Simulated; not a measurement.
**Screening in SnF4 (I4/mmm)**

How strongly does SnF4 (I4/mmm) screen? Routes: perturbation theory and the RPA step of G0W0.

Program: an electronic-structure code. Level of theory: linear response on PBE, plane waves, PAW. Results are calculated unless marked as measured.

## (1) Set-up

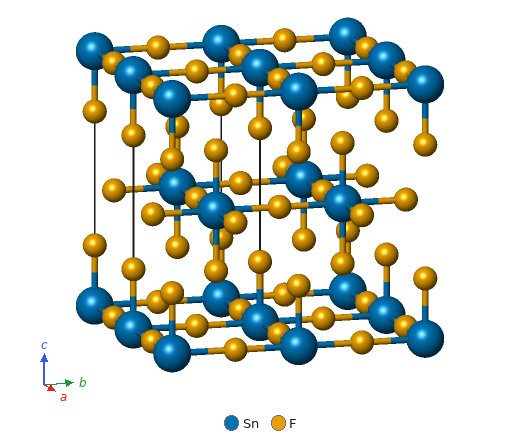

The cell as given, slightly off an axis (tin blue, fluorine orange). 2×2×1 cells are drawn. This picture shows the conventional cell, with its axes. Some periodic images of atoms are drawn too.

The cell and positions come from the Crystallography Open Database and are kept as given unless a step says otherwise. The default PAW set here is soft_2. Its files were made with PBE.

## (2) Response to a homogeneous field

The response to a uniform field gives ε∞, a yardstick for the screening that GW builds on its mesh.

This step: dielectric response by perturbation theory, PBE, plane waves, PAW.

Contents of input.yaml:

```yaml
crystal:
  lattice:
    - [-2.025, 2.025, 3.965]
    - [2.025, -2.025, 3.965]
    - [2.025, 2.025, -3.965]
  atoms:
    - { symbol: Sn, position: [0.0, 0.0, 0.0] }
    - { symbol: F, position: [0.237, 0.237, 0.0] }
    - { symbol: F, position: [0.763, 0.763, 0.0] }
    - { symbol: F, position: [0.5, 0.0, 0.5] }
    - { symbol: F, position: [0.0, 0.5, 0.5] }
kpoints:
  mp_grid: { grid: [8, 8, 8] }
hamiltonian:
  xc: pbe
scf:
  occupations: { method: fixed }
dielectric: {}
```

On the command line:

```sh
$ dft run input.yaml --threads 3 --pin off --max-ram 64512MiB --backend cuda --events-out ev --progress --plain --runs-dir out --devices 1 --max-vram 24GiB  # rebuilt from the run's record
```

Numbers of over 12 decimals in the logs are rounded to 6 here.

Log:

```text
GPUs: using 1 of 1 available (devices: 1).
Engine: dft, x86_64-unknown-linux-gnu
Pseudopotentials: kind: paw
Pseudopotential: Sn, paw, valence charge 14, recommended cutoff 420 eV (normal), Sn.paw
Pseudopotential: F, paw, valence charge 7, recommended cutoff 420 eV (normal), F.paw
Functional definition: PBE
  parameter kappa = 0.804
  parameter beta = 0.066725
  exchange = pbe_x(kappa = kappa, mu = beta*pi^2/3)
  correlation = pbe_c(beta = beta)
device memory: the entry about to start is reckoned to put 2.8 GiB on a device that reports 72.6 GiB free (of which the cap on the GPU budget leaves the run 24.0 GiB)
GPU FFT provider: cuFFT
GPU libraries: cuBLAS 13.8.2, cuFFT 12.4.0, cuSOLVER 12.3.4
Crystal: 5 atoms, lattice volume = 65.036 Å³
Basis set: ecut = 420 eV, 1273 PW (Γ), exchange–correlation on 72×72×72 points (8 copies of the dense FFT grid, shifted against one another)
Bands: 26, of which v1, the nominal top of the filled ones, is band 21 counted from 1 (20 counted from 0)
Symmetry: 16 space group operations
k-points: 150 of 512 (irreducible under 2 space group operations, time reversal used)
Non-local potential: Sn, projectors of the file, l = 0: 2, l = 1: 2, l = 2: 2, l = 3: 2
Non-local potential: F, projectors of the file, l = 0: 2, l = 1: 2, l = 2: 1
PAW form: soft (Blöchl's): semilocal exchange-correlation on the pseudo side does not see the compensation charge
PAW one-centre angular grid: Sn, 590 points (default); XC on 64 Gauss nodes
PAW one-centre angular grid: F, 110 points (default); XC on 64 Gauss nodes
Initial density: superposition of atomic densities (neutral atoms: chi_scale 0, normalization atom), corrected by the library's trained network
Initial wavefunctions: pseudopotential atomic-orbital guess
GPU buffer pool allocated for 46656 grid points (all kernels)
GPU transforms: local potential and band sums: pruned to the plane-wave sphere, on 36×36×36
Functional: x = pbe(κ = 0.804, μ = 0.219515), c = pbe(β = 0.066725)
SCF iter   1: F=—  HF=-9258.210687 eV  |F-HF|=—  |Δ(HF+E_count)|=         —  Δρ=2.21e-3  dr2=2.95e-3  ethr=1.77e-3  ⟨swp⟩=4.1  Hψ=16917  notcnv=0  defer=429
preconditioner: auto → none  [insulator: Δε(μ)=3.596 eV  Ē_g=20.621 eV  n_scr=14 (ndim 8)  ℏωp=29.8 eV  f_vac=0.107  ε∞_Penn≈3.1]
SCF iter   2: F=—  HF=-9258.211776 eV  |F-HF|=—  |Δ(HF+E_count)|=   1.09e-3  Δρ=2.24e-3  dr2=1.52e-3  ethr=7.02e-6  ⟨swp⟩=3.0  Hψ=8770  notcnv=0  defer=448
SCF iter   3: F=—  HF=-9258.211624 eV  |F-HF|=—  |Δ(HF+E_count)|=   1.52e-4  Δρ=6.86e-4  dr2=1.35e-4  ethr=3.62e-6  ⟨swp⟩=2.0  Hψ=5582  notcnv=0  defer=448
SCF iter   4: F=—  HF=-9258.211779 eV  |F-HF|=—  |Δ(HF+E_count)|=   1.54e-4  Δρ=1.26e-4  dr2=2.92e-6  ethr=3.21e-7  ⟨swp⟩=2.2  Hψ=5757  notcnv=0  defer=432
SCF iter   5: F=—  HF=-9258.211894 eV  |F-HF|=—  |Δ(HF+E_count)|=   1.15e-4  Δρ=3.17e-5  dr2=1.75e-7  ethr=6.96e-9  ⟨swp⟩=2.1  Hψ=6222  notcnv=0  defer=150
SCF iter   6: F=—  HF=-9258.211895 eV  |F-HF|=—  |Δ(HF+E_count)|=   3.32e-7  Δρ=1.32e-5  dr2=6.90e-8  ethr=4.16e-10  ⟨swp⟩=2.0  Hψ=6849  notcnv=0  defer=150
SCF iter   7: F=—  HF=-9258.211895 eV  |F-HF|=—  |Δ(HF+E_count)|=   8.61e-9  Δρ=2.34e-6  dr2=1.73e-9  ethr=1.64e-10  ⟨swp⟩=2.3  Hψ=5977  notcnv=0  defer=150
SCF iter   8: F=-9258.211895 eV  HF=-9258.211895 eV  |F-HF|=8.37e-11  |Δ(HF+E_count)|=  6.44e-10  Δρ=4.24e-7  dr2=4.45e-11  ethr=1.00e-12  ⟨swp⟩=7.3  Hψ=17972  notcnv=0
SCF 1 converged in 8 iterations: F = -9258.211895 eV  dr2 = 4.45e-11
  greatest PAW one-centre occupation: 0.996 electrons in one spin orbital (limit 2), on the Sn atom at site 0 (counted from 0), in its partial waves of l = 2
the response reads at least the filled bands of the reference SCF and the lowest empty band at each k-point, and that SCF's band table does not vouch for those bands. The notice of the band table in this run's record says why
device memory: the entry about to start is reckoned to put 0.5 GiB on a device that reports 71.5 GiB free (of which the cap on the GPU budget leaves the run 23.9 GiB)
NSCF: frozen V_eff on 1 k-points
device memory: the entry about to start is reckoned to put 0.5 GiB on a device that reports 71.5 GiB free (of which the cap on the GPU budget leaves the run 23.9 GiB)
NSCF: frozen V_eff on 1 k-points
device memory: the entry about to start is reckoned to put 0.1 GiB (of the 0.2 GiB reckoned in all, the device holds 0.1 GiB already) on a device that reports 71.5 GiB free (of which the cap on the GPU budget leaves the run 23.9 GiB)
device memory: the entry about to start is reckoned to put 1.6 GiB (of the 1.7 GiB reckoned in all, the device holds 0.1 GiB already) on a device that reports 71.5 GiB free (of which the cap on the GPU budget leaves the run 23.9 GiB)
DFPT response loops at Γ: preconditioner auto → none (the input reference at scf.mixing.eps_inf says where Resta's filter doesn't serve); β = 0.50; Broyden in place of MSR1
SCF converged after 8 iterations
Free energy (F): -9258.211895 eV
Harris-Foulkes:  -9258.211895 eV  (|F-HF|=8.37e-11)
Internal energy: -9258.211895 eV  (E = F + TS)
E sigma→0 (E₀):  -9258.211895 eV
Fermi energy:    2.705530 eV
--- Per-component energies (eV) ---
  E_band       = -297.555154
  E_kinetic    = 1015.401224
  E_local      = -3443.589131  (includes V_loc(G=0)·N_el)
  E_nonlocal   = 265.642231
  E_hartree    = 1502.932895
  E_xc         = -696.595124
  E_vxc        = -499.543938  (∫ρ·V_xc dr)
  E_paw        = -4952.770465  (= ΣΔE_a)
  E_vpaw       = -641.339643  (= ΣTr[D̂ρ^β])
  E_aug_tail   = 0.008332  (compensation charges beyond the density's cutoff)
  E_ewald      = -2949.241856
  E_smearing   = -0.000000  (= −TS)
  E_closure    = 0.000000  (closes the sum)
  Σ components = -9258.211895   (vs F -9258.211895, Δ=0.00e0)
--- Band table (eV; the first three rows and the last of 150) ---
  k-point 0: bands = [... 17 lower, 1.5009, 1.5009, 2.4672, 2.4672, 6.2662, 14.5108, 15.5800, 15.5800, ... 1 higher]
  k-point 1: bands = [... 17 lower, 1.6466, 1.6633, 2.1954, 2.4719, 6.7505, 14.5933, 14.9786, 15.6221, ... 1 higher]
  k-point 2: bands = [... 17 lower, 1.6561, 1.8750, 2.0719, 2.4746, 7.9614, 13.6032, 14.2412, 15.3771, ... 1 higher]
  k-point 149: bands = [... 17 lower, 1.6688, 1.6688, 2.5485, 2.5485, 7.4451, 13.2866, 15.4130, 16.0791, ... 1 higher]
--- Dielectric response (ions clamped): 2 representative field directions + reference, on 150 of 512 k-points (Σ response iterations 15) ---
  k mesh reduced under 2 symmetry operations, with k and −k counted as one. Each operation leaves every solved perturbation unchanged. A smaller set is not considered because the run solves the response to a homogeneous field
  ε∞ (high-frequency dielectric tensor):
        2.445353    -0.000000     0.000000
        0.000000     2.445353     0.000000
        0.000000     0.000000     2.444889
  Born effective charges Z* (e; rows j = field, columns β = displacement):
    site 0:
         4.34204    0.00000   -0.00000
         0.00000    4.34204   -0.00000
        -0.00000    0.00000    3.44731
    site 1:
        -0.70798    0.00000   -0.00000
         0.00000   -0.70798   -0.00000
        -0.00000   -0.00000   -1.09398
    site 2:
        -0.70798    0.00000    0.00000
         0.00000   -0.70798   -0.00000
         0.00000    0.00000   -1.09398
    site 3:
        -0.62131    0.00000    0.00000
         0.00000   -2.30477    0.00000
        -0.00000    0.00000   -0.62968
    site 4:
        -2.30477    0.00000    0.00000
         0.00000   -0.62131    0.00000
        -0.00000    0.00000   -0.62968
  Z* charge neutrality: 7.609e-5 e pre-enforcement
  k-mesh period / interband length: 32.4 Å / 1.05 Å = 30.99 at k = (0.0000, 0.0000, 0.0000), direct gap 3.799 eV — 14 or more, which is no proof of convergence
```

Elapsed: 31 s, on 1 × NVIDIA H100 80GB HBM3 (shared by 3 runs) with 3 threads of AMD EPYC 7R13 (Zen 3), shared host; peak memory 1.7 GiB.

Reading the cycles: dr2 is the Hartree energy of the density residual (eV), the measure of convergence; HF is the Harris–Foulkes estimate of the energy, which meets the free energy F at convergence.

One over ε∞ averages 0.41, above the quarter of exact exchange in PBE0, which should therefore fall short.

High-frequency dielectric tensor:

```
2.45 0.00 0.00
0.00 2.45 0.00
0.00 0.00 2.44
```

Born effective charge (e), principal values of the symmetric part by kind of site:

| atom | atoms with these values | low | middle | high | mean |
| --- | --- | --- | --- | --- | --- |
| Sn1 | 1 | 3.45 | 4.34 | 4.34 | 4.04 |
| F2 | 2 | -1.09 | -0.71 | -0.71 | -0.84 |
| F4 | 2 | -2.30 | -0.63 | -0.62 | -1.19 |

In full for Sn1:

```
4.34 0.00 0.00
0.00 4.34 0.00
0.00 0.00 3.45
```

## (3) RPA screening from the G0W0 run

Now the one-shot GW correction: screening in the RPA, then the self-energy of the levels asked for.

This step: G0W0 on PBE, plane waves, PAW.

input.yaml, the sections that differ from step 2:

```yaml
kpoints:
  mp_grid: { grid: [6, 6, 6] }
gw:
  n_empty_bands: 417
  ecut_chi: 200.0
  qp_bands: [v2, c2]
  qp_kpoints: band_edges
  screening: { model: contour_deformation }
# crystal, hamiltonian, scf: as in step 2
# dielectric: removed
```

Log:

```text
GPUs: using 1 of 1 available (devices: 1).
[...]
GPU FFT provider: cuFFT
GPU libraries: cuBLAS 13.8.2, cuFFT 12.4.0, cuSOLVER 12.3.4
Crystal: 5 atoms, lattice volume = 65.036 Å³
Basis set: ecut = 420 eV, 1273 PW (Γ)
Bands: 26, of which v1, the nominal top of the filled ones, is band 21 counted from 1 (20 counted from 0)
[... 1 set-up line as in the run before ...]
[...]
k-points: 30 of 216
[...]
20    20      2.0524   -31.5971     6.0929   -23.3782  0.7562    -0.1743    -0.0735  root ?
[...]
29    20      2.5484   -32.3274     6.0822   -24.1561  0.7589     0.3724     0.4592  root
    29    21      2.5484   -32.3274     6.0822   -24.1561  0.7589     0.3724     0.4592  root
    29    22      7.4451   -16.8376    -3.3318   -21.7355  0.8314     9.0279     9.0112  root
    29    23     13.2867    -9.1544    -3.7042   -14.2317  0.8485    14.6646    14.6597  root
[key lines of the parts left out:]
SCF converged after 6 iterations
Free energy (F): -9258.211976 eV
Fermi energy:    2.705438 eV
```

The job ended after 59 s (1 × NVIDIA H100 80GB HBM3 (shared by 3 runs) with 3 threads; peak memory 2.6 GiB).

Numbers from this step:

| Item | Value |
| --- | --- |
| bands summed | 438 |
| RPA ε∞ on this mesh (eigenvalues) | 2.362, 2.362, 2.362 |
| plane waves in the screening matrix | 429 |
| G0W0 gap on the mesh | 6.916 eV |
| k of the valence top | 0, 0, -0.5 |
| k of the conduction bottom | 0, 0, 0 |
| starting gap on the mesh | 3.561 eV |
| least direct G0W0 gap on the computed points | 7.145 eV |

The gap on the mesh goes from 3.56 eV to 6.92 eV, a correction of +3.36 eV. Between the two edge states, bare exchange in place of the xc potential would open the gap by 12.47 eV, and correlation takes back 9.11 eV.

Mean over the mesh in bins of 0.25 1/Å. Static inverse dielectric function, diagonal against length of q+G:

| length of q+G (Å⁻¹) | static inverse dielectric function, diagonal |
| --- | --- |
| 0.31 | 0.437 |
| 1.01 | 0.537 |
| 1.76 | 0.672 |
| 2.50 | 0.780 |
| 3.25 | 0.857 |
| 4.25 | 0.915 |
| 5.00 | 0.941 |
| 5.75 | 0.961 |
| 6.50 | 0.974 |
| 7.18 | 0.983 |

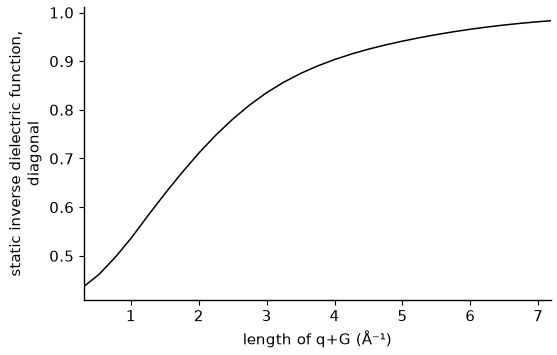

Static inverse dielectric function, diagonal against length of q+G.

## (4) The values together

Times are wall times on 1 × NVIDIA H100 80GB HBM3 (shared by 3 runs) with 3 threads of AMD EPYC 7R13 (Zen 3), shared host, good to a factor of about two.

| method | mesh | ε∞, low | middle | high | mean | time |
| --- | --- | --- | --- | --- | --- | --- |
| perturbation theory (local fields and xc kernel) | 8×8×8 | 2.44 | 2.45 | 2.45 | 2.45 | 31 s |
| RPA with local fields, on the GW mesh | 6×6×6 | 2.36 | 2.36 | 2.36 | 2.36 | 59 s |

## (5) Summary of results

```yaml
perturbation_theory_local_fields_and_xc_kernel: 2.44, 2.45, 2.45
rpa_with_local_fields_on_the_gw_mesh: 2.36, 2.36, 2.36
```

What this shows: Mean Born effective charge: Sn1 4.04, F2 -0.84, F4 -1.19 e. The RPA values on the 6×6×6 mesh average 0.97 times those of perturbation theory (means 2.36 and 2.45). Without the xc kernel RPA should lie a little lower, as the mean does. PBE usually puts the gap too low, which tends to raise ε∞. Ions are clamped, so the lattice part of the static constant is not in these numbers.

[Paths, hosts, dates, memory and timing lines, banners, echoed tables and standing remarks are left out of the program output.]

[Logs are printed without paths, hosts, clocks, repeated set-up lines and the standing remarks that a program may print on its own settings, such as how far it seeks lower states.]

[Runs of the session that timed out or met a known fault of the program may be left out.]

[Cells called generated may have been cut or substituted from an entry of the Crystallography Open Database or the Materials Project.]

[Hosts, paths, dates, database ids (printed as entryN), source tags and the programs' standing remarks are cut or masked in the printed files.]
